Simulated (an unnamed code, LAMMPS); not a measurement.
## Li+ PF6- in diethyl carbonate and 1,3-dioxolane at 300 K (100 atoms) in motion

Wanted: a short trajectory of Li+ PF6- in diethyl carbonate and 1,3-dioxolane at 300 K (100 atoms) with its pair distributions.

Method: Kohn-Sham DFT, PBE+D4, PAW (set soft_2), plane waves, in the unnamed code.

### 1. The structure

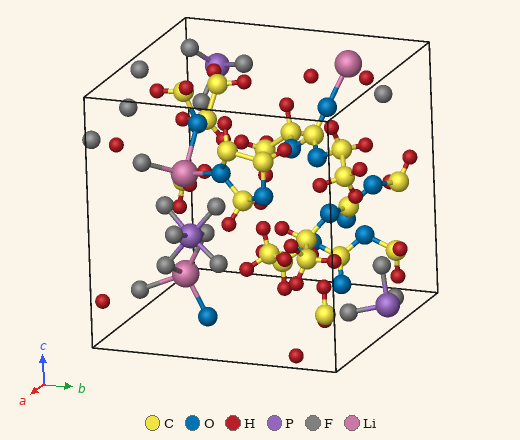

The cell as given, slightly off an axis (carbon yellow, oxygen blue, hydrogen red, phosphorus purple, fluorine grey, lithium pink). Bonds to atoms that aren't drawn are left out. Some periodic images of atoms are drawn too.

The cell holds 100 atoms: 21 C, 13 O, 42 H, 3 P, 18 F and 3 Li. Its edges and angles: a = 10.579 Å, b = 10.579 Å, c = 10.579 Å, α = 90.0°, β = 90.0°, γ = 90.0°. 3 diethyl carbonate, 2 1,3-dioxolane, 3 Li+, 3 PF6- placed at random, at 1.34 g/cm³; overlaps pushed apart, then 10 ps at 550 K with stiff harmonic cages for PF6 and BF4 with UFF radii; Joung-Cheatham ions (J. Phys. Chem. B 112, 9020 (2008)); MMFF94 bonds, angles, torsions, charges and radii (Halgren, J. Comput. Chem. 17, 490 (1996)) in harmonic and 12-6 forms; charges of ions scaled by 0.8. Snapshot after 30 ps at 300 K and fixed volume.

What the set-up can't give: The network of contacts between molecules at the start is that of the classical potential that made the cell, and needn't be the one that DFT or experiment would give. The density was typed from a rule of thumb and may lie off the real one at this temperature. The Brillouin zone is sampled at Γ only, in a cell whose shortest periodic width is 11 Å.

### 2. The classical run that made the cell

A classical potential supplies the starting structure, since it reaches far longer times than DFT.

This step: classical MD, stiff harmonic cages for PF6 and BF4 with UFF radii; Joung-Cheatham ions (J. Phys. Chem. B 112, 9020 (2008)); MMFF94 bonds, angles, torsions, charges and radii (Halgren, J. Comput. Chem. 17, 490 (1996)) in harmonic and 12-6 forms; charges of ions scaled by 0.8 (LAMMPS 22 Jul 2025 - Update 4).

The input, in.lmp:

```
# Li+ PF6- in diethyl carbonate and 1,3-dioxolane
units real
atom_style full
boundary p p p
bond_style harmonic
angle_style harmonic
dihedral_style opls
improper_style harmonic
special_bonds lj 0 0 0.5 coul 0 0 0.75
read_data data.lmp
neigh_modify delay 0 every 1 check yes one 4000
comm_modify cutoff 12.0
timestep 0.5
thermo_style custom step time temp pe press density
thermo_modify norm yes
# push overlapping molecules apart
pair_style soft 2.6
pair_coeff * * 0.0
variable a equal ramp(1,60)
fix ad all adapt 1 pair soft a * * v_a
velocity all create 550 164568 mom yes dist gaussian
fix lim all nve/limit 0.03
fix lan all langevin 550 550 50 164569 zero yes
thermo 1000
run 3000 post no
unfix ad
pair_style lj/cut/coul/long 9.0
pair_modify mix arithmetic tail yes
pair_coeff 1 1 0.0678 3.3680   # C
pair_coeff 2 2 0.0763 3.0430   # O
pair_coeff 3 3 0.0678 3.4070   # C
pair_coeff 4 4 0.0763 2.9870   # O
pair_coeff 5 5 0.0216 2.5400   # H
pair_coeff 6 6 0.3050 3.6946   # P
# [... 20 lines left out ...]
compute msd all msd com yes
thermo 7500
fix md all nvt temp 300 300 100
run 30000 post no
print "== T300: mean square displacement over the hold $(c_msd[4]:%.2f) A^2"
unfix md
uncompute msd
write_dump all custom T300.dump id type xs ys zs modify sort id
```

Started as:

```
$ lmp -in in.lmp -log none -nocite
```

Numbers of over 12 decimals in the logs are rounded to 6 here.

The log of the run:

```text
LAMMPS (22 Jul 2025 - Update 4)
Reading data file ...
  orthogonal box = (0 0 0) to (10.57902 10.57902 10.57902)
  100 atoms
  orthogonal box = (0 0 0) to (10.57902 10.57902 10.57902)
  127 bonds
  127 angles
  126 dihedrals
  3 impropers
WARNING: Bond/angle/dihedral extent > half of periodic box length
   Step          Time           Temp          PotEng         Press         Density
         0   0              550            0.21754865     2472.2025      1.3439995
      1000   500            516.95571      1.6970466      9925.3026      1.3439995
      2000   1000           488.68618      1.6508149      12232.404      1.3439995
[... 45 lines left out ...]
WARNING: Bond/angle/dihedral extent > half of periodic box length
   Step          Time           Temp          PotEng         Press         Density
[... 2 lines left out ...]
     30000   29000          307.64164     -4.3904206      8.3340065      1.3439995
     37500   36500          307.01721     -4.3337284      3776.2522      1.3439995
     45000   44000          312.53978     -4.0335842     -17512.807      1.3439995
     47000   46000          296.7114      -4.2058411     -15956.783      1.3439995
WARNING: Bond/angle/dihedral extent > half of periodic box length
== T300: mean square displacement over the hold 5.94 A^2
```

The input also reads data.lmp (atoms, bonds and types; not printed here).

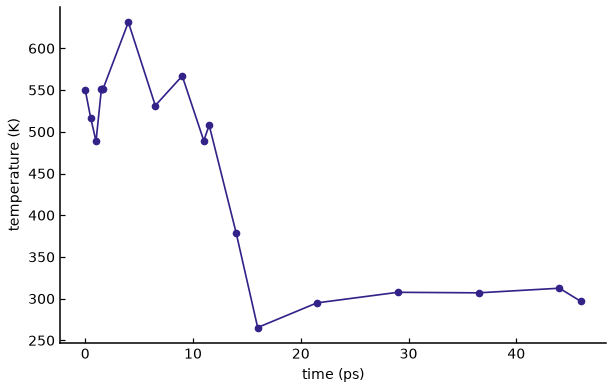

Temperature, plotted against time.

### 3. Single point at the start

A single point comes first, to see the forces before anything moves.

The input, input.yaml:

```yaml
crystal:
  lattice:
    - [10.57902, 0.0, 0.0]
    - [0.0, 10.57902, 0.0]
    - [0.0, 0.0, 10.57902]
  atoms:
    - { symbol: C, position: [0.17538, 0.04188, 0.41012] }
    - { symbol: C, position: [0.16737, 0.92672, 0.4889] }
    - { symbol: O, position: [0.28872, 0.8725, 0.50984] }
    - { symbol: C, position: [0.32213, 0.78356, 0.42506] }
    - { symbol: O, position: [0.2473, 0.7396, 0.34829] }
    - { symbol: O, position: [0.44827, 0.75872, 0.43567] }
    - { symbol: C, position: [0.49439, 0.67911, 0.33707] }
    - { symbol: C, position: [0.62452, 0.7344, 0.30679] }
    - { symbol: H, position: [0.25691, 0.10366, 0.42619] }
    - { symbol: H, position: [0.09102, 0.09556, 0.42483] }
    - { symbol: H, position: [0.17694, 0.0245, 0.30443] }
    - { symbol: H, position: [0.13147, 0.96048, 0.57882] }
    - { symbol: H, position: [0.09763, 0.85988, 0.45954] }
    - { symbol: H, position: [0.50824, 0.58564, 0.37784] }
    - { symbol: H, position: [0.43373, 0.67168, 0.25755] }
    - { symbol: H, position: [0.70051, 0.70383, 0.37926] }
    - { symbol: H, position: [0.61802, 0.84352, 0.30627] }
    - { symbol: H, position: [0.65772, 0.70128, 0.21628] }
    - { symbol: C, position: [0.27302, 0.42874, 0.18553] }
    - { symbol: C, position: [0.14778, 0.42879, 0.11512] }
    - { symbol: O, position: [0.06593, 0.51779, 0.17533] }
    - { symbol: C, position: [0.07599, 0.63387, 0.13286] }
    - { symbol: O, position: [0.14901, 0.6691, 0.0482] }
    - { symbol: O, position: [0.00518, 0.70971, 0.20371] }
    - { symbol: C, position: [0.01083, 0.83887, 0.15627] }
    - { symbol: C, position: [0.89374, 0.91824, 0.18811] }
    - { symbol: H, position: [0.26605, 0.40456, 0.28359] }
    - { symbol: H, position: [0.32734, 0.51459, 0.18941] }
    - { symbol: H, position: [0.336, 0.36076, 0.13766] }
    - { symbol: H, position: [0.15692, 0.43749, 0.01232] }
    - { symbol: H, position: [0.10914, 0.33338, 0.1325] }
    - { symbol: H, position: [0.09149, 0.89027, 0.19329] }
    - { symbol: H, position: [0.99773, 0.83699, 0.04946] }
    - { symbol: H, position: [0.9182, 0.01341, 0.16118] }
    - { symbol: H, position: [0.87105, 0.90615, 0.2906] }
    - { symbol: H, position: [0.81622, 0.88209, 0.13678] }
    - { symbol: C, position: [0.24641, 0.41484, 0.59185] }
    - { symbol: C, position: [0.25974, 0.52944, 0.67643] }
    - { symbol: O, position: [0.38396, 0.58199, 0.65591] }
    - { symbol: C, position: [0.41381, 0.68832, 0.73014] }
    - { symbol: O, position: [0.35782, 0.7245, 0.82712] }
    - { symbol: O, position: [0.51566, 0.74359, 0.67816] }
    - { symbol: C, position: [0.55472, 0.86301, 0.73469] }
    - { symbol: C, position: [0.66596, 0.91948, 0.66715] }
    - { symbol: H, position: [0.28485, 0.43012, 0.50481] }
    - { symbol: H, position: [0.15368, 0.38182, 0.5863] }
    - { symbol: H, position: [0.29865, 0.34102, 0.63192] }
    - { symbol: H, position: [0.18113, 0.59421, 0.64968] }
    - { symbol: H, position: [0.24511, 0.50933, 0.77976] }
    - { symbol: H, position: [0.47255, 0.92638, 0.73238] }
    - { symbol: H, position: [0.58328, 0.83608, 0.82863] }
    - { symbol: H, position: [0.69888, 0.99725, 0.71386] }
    - { symbol: H, position: [0.62263, 0.94264, 0.57696] }
    - { symbol: H, position: [0.73106, 0.84382, 0.64548] }
    - { symbol: C, position: [0.9217, 0.54953, 0.81383] }
    - { symbol: C, position: [0.92564, 0.69714, 0.7867] }
    - { symbol: O, position: [0.93778, 0.69902, 0.65268] }
    - { symbol: C, position: [0.87702, 0.5878, 0.60502] }
    - { symbol: O, position: [0.86754, 0.49682, 0.7028] }
    - { symbol: H, position: [0.86382, 0.51769, 0.90242] }
    - { symbol: H, position: [0.01875, 0.51646, 0.82278] }
    - { symbol: H, position: [0.00847, 0.73938, 0.83429] }
    - { symbol: H, position: [0.83574, 0.74859, 0.81062] }
    - { symbol: H, position: [0.78024, 0.61956, 0.57133] }
    - { symbol: H, position: [0.93214, 0.54995, 0.52535] }
    - { symbol: C, position: [0.53366, 0.30128, 0.79258] }
    - { symbol: C, position: [0.47731, 0.32721, 0.91789] }
    - { symbol: O, position: [0.57061, 0.29484, 0.01712] }
    - { symbol: C, position: [0.68539, 0.27541, 0.94925] }
    - { symbol: O, position: [0.6702, 0.32247, 0.82131] }
    - { symbol: H, position: [0.50427, 0.35507, 0.70959] }
    - { symbol: H, position: [0.51718, 0.19629, 0.77841] }
    - { symbol: H, position: [0.3898, 0.27645, 0.93864] }
    - { symbol: H, position: [0.45251, 0.42633, 0.92888] }
    - { symbol: H, position: [0.76226, 0.32028, 0.99364] }
    - { symbol: H, position: [0.69018, 0.16881, 0.94349] }
    - { symbol: P, position: [0.03372, 0.13847, 0.83315] }
    - { symbol: F, position: [0.93252, 0.15206, 0.95197] }
    [... 16 atom lines left out ...]
    - { symbol: F, position: [0.45165, 0.99726, 0.93609] }
    - { symbol: F, position: [0.46888, 0.83182, 0.05371] }
    - { symbol: F, position: [0.58776, 0.02685, 0.10423] }
    - { symbol: Li, position: [0.81249, 0.32275, 0.66745] }
    - { symbol: Li, position: [0.56965, 0.20902, 0.17964] }
    - { symbol: Li, position: [0.2815, 0.78464, 0.98148] }
kpoints:
  mp_grid: { grid: [1, 1, 1] }
hamiltonian:
  xc: pbe
  dispersion: d4
scf:
  occupations: { method: gaussian, width: 0.025 }
output:
  forces: true
```

Started as:

```
$ dft run input.yaml --threads 4 --pin off --max-ram 8192MiB --backend cpu --events-out ev --progress --plain --runs-dir out
```

The log of the run:

```text
Engine: dft, aarch64-unknown-linux-gnu
Pseudopotentials: kind: paw
Pseudopotential: C, paw, valence charge 4, recommended cutoff 420 eV (normal), C.paw
Pseudopotential: O, paw, valence charge 6, recommended cutoff 420 eV (normal), O.paw
Pseudopotential: H, paw, valence charge 1, recommended cutoff 420 eV (normal), H.paw
Pseudopotential: P, paw, valence charge 5, recommended cutoff 420 eV (normal), P.paw
Pseudopotential: F, paw, valence charge 7, recommended cutoff 420 eV (normal), F.paw
Pseudopotential: Li, paw, valence charge 3, recommended cutoff 420 eV (normal), Li.paw
Functional definition: PBE
  parameter kappa = 0.804
  parameter beta = 0.066725
  exchange = pbe_x(kappa = kappa, mu = beta*pi^2/3)
  correlation = pbe_c(beta = beta)
Crystal: 100 atoms, lattice volume = 1183.958 Å³
Basis set: ecut = 420 eV, 23031 PW (Γ), exchange–correlation on 144×144×144 points (8 copies of the dense FFT grid, shifted against one another)
Bands: 277, of which v1, the nominal top of the filled ones, is band 177 counted from 1 (176 counted from 0)
Symmetry: 1 space group operations
Space group: P1 (ITA 1), of the structure as read, at distance tolerance 1.1e-4 Å
k-points: 1
Non-local potential: C, projectors of the file, l = 0: 2, l = 1: 2, l = 2: 1
Non-local potential: O, projectors of the file, l = 0: 2, l = 1: 2, l = 2: 1
Non-local potential: H, projectors of the file, l = 0: 2, l = 1: 1
Non-local potential: P, projectors of the file, l = 0: 2, l = 1: 2, l = 2: 2
Non-local potential: F, projectors of the file, l = 0: 2, l = 1: 2, l = 2: 1
Non-local potential: Li, projectors of the file, l = 0: 3, l = 1: 2, l = 2: 1
PAW form: soft (Blöchl's): semilocal exchange-correlation on the pseudo side does not see the compensation charge
PAW one-centre angular grid: C, 110 points (default); XC on 64 Gauss nodes
PAW one-centre angular grid: O, 110 points (default); XC on 64 Gauss nodes
PAW one-centre angular grid: H, 110 points (default); XC on 64 Gauss nodes
PAW one-centre angular grid: P, 110 points (default); XC on 64 Gauss nodes
PAW one-centre angular grid: F, 110 points (default); XC on 64 Gauss nodes
PAW one-centre angular grid: Li, 110 points (default); XC on 64 Gauss nodes
Initial density: superposition of atomic densities (neutral atoms: chi_scale 0, normalization atom), corrected by the library's trained network
Initial wavefunctions: pseudopotential atomic-orbital guess
Functional: x = pbe(κ = 0.804, μ = 0.219515), c = pbe(β = 0.066725)
SCF iter   1: F=—  HF=-30760.323660 eV  |F-HF|=—  |Δ(HF+E_count)|=         —  Δρ=5.25e-3  dr2=4.46e-1  ethr=1.77e-3  ⟨swp⟩=6.0  Hψ=1288  notcnv=0  defer=73
preconditioner: auto → Resta (q_TF=auto, 2.231 Å⁻¹)  ε∞=2.3  [insulator: Δε(μ)=5.231 eV  Ē_g=17.214 eV  σ=0.025 eV  W_gap=1.00  n_scr=250 (ndim 8)  ℏωp=20.0 eV  f_vac=0.317  D(μ)=0.00/eV (n_scr^D=0)  ε∞_Penn≈2.3]
SCF iter   2: F=—  HF=-30760.200037 eV  |F-HF|=—  |Δ(HF+E_count)|=   1.24e-1  Δρ=2.59e-3  dr2=1.07e-1  ethr=1.26e-4  ⟨swp⟩=3.0  Hψ=435  notcnv=0  defer=91
SCF iter   3: F=—  HF=-30760.176220 eV  |F-HF|=—  |Δ(HF+E_count)|=   2.38e-2  Δρ=1.33e-3  dr2=2.85e-2  ethr=3.03e-5  ⟨swp⟩=3.0  Hψ=355  notcnv=0  defer=19
automatic band count: iteration 3 solves 205 bands in place of 277: the levels show a gap, and the empty bands left out lie too high to hold charge; the band table lists the bands solved (type scf.n_extra_bands for more)
SCF iter   4: F=—  HF=-30760.168350 eV  |F-HF|=—  |Δ(HF+E_count)|=   7.87e-3  Δρ=5.33e-4  dr2=4.64e-3  ethr=8.05e-6  ⟨swp⟩=3.0  Hψ=414  notcnv=0  defer=22
SCF iter   5: F=—  HF=-30760.167144 eV  |F-HF|=—  |Δ(HF+E_count)|=   1.21e-3  Δρ=3.13e-4  dr2=1.13e-3  ethr=1.31e-6  ⟨swp⟩=3.0  Hψ=360  notcnv=0  defer=22
SCF iter   6: F=—  HF=-30760.166898 eV  |F-HF|=—  |Δ(HF+E_count)|=   2.47e-4  Δρ=1.20e-4  dr2=1.55e-4  ethr=3.18e-7  ⟨swp⟩=3.0  Hψ=359  notcnv=0  defer=22
SCF iter   7: F=—  HF=-30760.166908 eV  |F-HF|=—  |Δ(HF+E_count)|=   1.05e-5  Δρ=3.47e-5  dr2=1.50e-5  ethr=4.38e-8  ⟨swp⟩=3.0  Hψ=350  notcnv=0  defer=22
SCF iter   8: F=—  HF=-30760.167944 eV  |F-HF|=—  |Δ(HF+E_count)|=   1.04e-3  Δρ=1.48e-5  dr2=2.58e-6  ethr=4.24e-9  ⟨swp⟩=3.0  Hψ=403  notcnv=0  defer=22
SCF iter   9: F=—  HF=-30760.167944 eV  |F-HF|=—  |Δ(HF+E_count)|=   1.24e-8  Δρ=6.93e-6  dr2=5.10e-7  ethr=7.30e-10  ⟨swp⟩=2.0  Hψ=344  notcnv=0  defer=22
SCF iter  10: F=-30760.167944 eV  HF=-30760.167944 eV  |F-HF|=2.51e-8  |Δ(HF+E_count)|=   4.13e-8  Δρ=2.51e-6  dr2=6.72e-8  ethr=2.82e-11  ⟨swp⟩=4.0  Hψ=858  notcnv=0
SCF 1 converged in 10 iterations: F = -30760.167944 eV  dr2 = 6.72e-8
  greatest PAW one-centre occupation: 1.000 electrons in one spin orbital (limit 2), on the Li atom at site 99 (counted from 0), in its partial waves of l = 0
SCF converged after 10 iterations
Free energy (F): -30760.167944 eV
Harris-Foulkes:  -30760.167944 eV  (|F-HF|=2.51e-8)
Internal energy: -30760.167944 eV  (E = F + TS)
E sigma→0 (E₀):  -30760.167944 eV
Fermi energy:    1.476697 eV
--- Per-component energies (eV) ---
  E_band       = -3474.455419
  E_kinetic    = 8813.326023
  E_local      = -36891.085334  (includes V_loc(G=0)·N_el)
  E_nonlocal   = 2568.940857
  E_hartree    = 14474.748000
  E_xc         = -3997.563932
  E_vxc        = -5023.270454  (∫ρ·V_xc dr)
  E_paw        = -9548.712086  (= ΣΔE_a)
  E_vpaw       = -1891.879432  (= ΣTr[D̂ρ^β])
  E_aug_tail   = 0.011560  (compensation charges beyond the density's cutoff)
  E_ewald      = -6175.175486
  E_disp       = -4.657546  (pairwise vdW)
  E_smearing   = -0.000000  (= −TS)
  E_closure    = -0.000000  (closes the sum)
  Σ components = -30760.167944   (vs F -30760.167944, Δ=0.00e0)
--- Forces (eV/Å), atoms counted from 1 ---
  atom   1  C      0.30273835     0.31658799    -2.67975351
  atom   2  C     -0.26926162     0.88723645     1.11304132
  atom   3  O      0.93306881    -0.68031784     0.32571058
  atom   4  C     -0.28238902     0.23525410    -0.48220817
  atom   5  O      0.82377171    -0.27540561     0.22956974
  atom   6  O     -2.20266229     0.45012980    -0.16641546
  atom   7  C      2.37462281    -0.04664410     1.02767243
  atom   8  C      0.75031516     0.98535663     1.13035932
  atom   9  H      0.06585066    -0.13665958     0.47304317
  atom  10  H     -0.80256342     0.68846422     0.23210845
  atom  11  H      0.10527453    -0.09290470     0.90074325
  atom  12  H      0.36774571    -0.26285833     0.69254170
  atom  13  H     -0.32857296    -0.82155286    -0.69906312
  atom  14  H     -0.16267475    -0.46288292     0.05348325
[...]
atom  99  Li    -0.13946876    -0.15465907    -0.11555499
  atom 100  Li    -0.14053112    -0.23136422    -0.04249628
  max |Σ_I F_I| component: 1.66e-4 eV/Å
```

It took 11 s on 4 threads of Arm Neoverse V2, shared host; peak memory 1.3 GiB; 31 s of CPU time.

The run gave:

```
free energy            : -30760.1679 eV
free energy per atom   : -307.6017 eV/atom
SCF cycles             : 10
r.m.s. force component : 0.9016 eV/Å
longest force          : 4.514 eV/Å
Fermi energy           : 1.477 eV
```

The r.m.s. force component of 0.90 eV/Å sets the starting point.

Length of the force by element:

```
element  coordination  atoms  mean length of the force (eV/Å)  spread   least   most
      C           all     21                             2.04   0.955   0.267   4.51
      F           all     18                             1.28   0.439   0.640   2.09
      H           all     42                             1.04   0.636  0.0891   3.10
     Li           all      3                            0.244  0.0226   0.220  0.274
      O           all     13                             1.20   0.601   0.333   2.25
      P           all      3                             2.36   0.814    1.52   3.46
```

(Continued in part 2 of 4.)

[Logs are printed without paths, hosts, clocks, repeated set-up lines and the standing remarks that a program may print on its own settings, such as how far it seeks lower states.]

[Hosts, paths, dates, database ids (printed as entryN), source tags and the programs' standing remarks are cut or masked in the printed files.]

[The MMFF94 radii named for the starting cell were scaled by 0.96; in molecules described by MMFF94, hydrogen bound to N, O or S took a small fixed 12-6 site in their place.]
